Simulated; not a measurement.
# Phonons of Sn with LDA and PBE

Sn in the cubic space group Fd3̄m. Each set was computed at the lattice constants that its functional gives at zero pressure. Both runs share their settings: phonons by linear response on a 4 × 4 × 4 mesh of wavevectors (a plane-wave cutoff of 420 eV and 16 × 16 × 16 k-points).

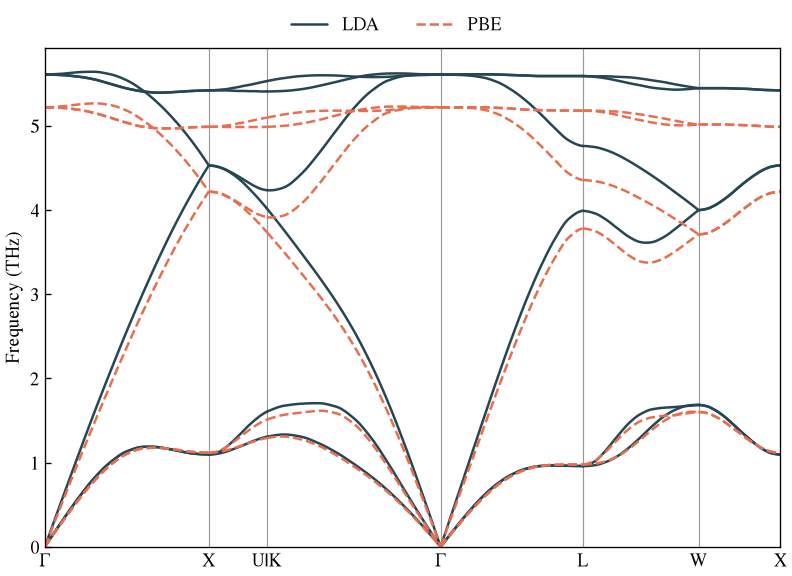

| functional | lattice constants | highest frequency on the path |
| --- | --- | --- |
| LDA | a = 6.472 Å | 5.64 THz |
| PBE | a = 6.654 Å | 5.27 THz |

The larger the cell, the lower the top of the spectrum: from LDA to PBE the volume grows by 8.7 % and the highest frequency falls by 6.6 %. At X the lowest branch lies at 1.10 THz (LDA) and 1.12 THz (PBE).

Run times and hardware (DFPT phonons, Sn, 2 atoms, k-mesh 16×16×16, cutoff 420 eV, q-mesh 4×4×4), on shared hosts:

| level | hardware | wall time |
| --- | --- | --- |
| LDA | 4 threads of Arm Neoverse V2 | 8.6 min |
| PBE | 4 threads of Arm Neoverse V1 | 13 min |
